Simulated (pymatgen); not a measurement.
# What a change of the lattice constants does to the lines of ZnGeO₃

ZnGeO₃, trigonal, space group R3̄ (No. 148); a = 5.045 Å and c = 14.083 Å (computed by DFT). Kinematic patterns for Mo Kα radiation (0.7107 Å), computed for this cell and for copies with all axes scaled by −2.0 % and −1.0 %.

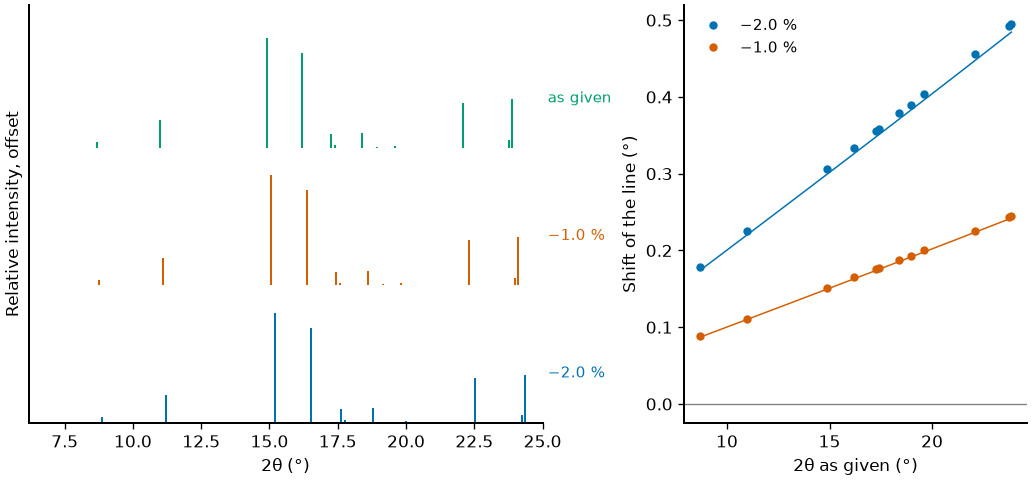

When every axis shrinks by 2.0 %, (003) at 8.68° moves by 0.18° and (21̄6) at 23.87° by 0.49°. Differentiating Bragg's law gives Δ(2θ) = −2 tan θ · Δd/d (the curves on the right), so the same strain shifts lines at high angles most. That's why lattice constants are best taken from them. The run says nothing on whether this crystal structure is the stable one.

Measured cost of the runs behind these results (pymatgen, X-ray powder pattern, ZnGeO3): 3 runs, 1.2 s each, on 1 thread of Arm Neoverse V2, shared host.
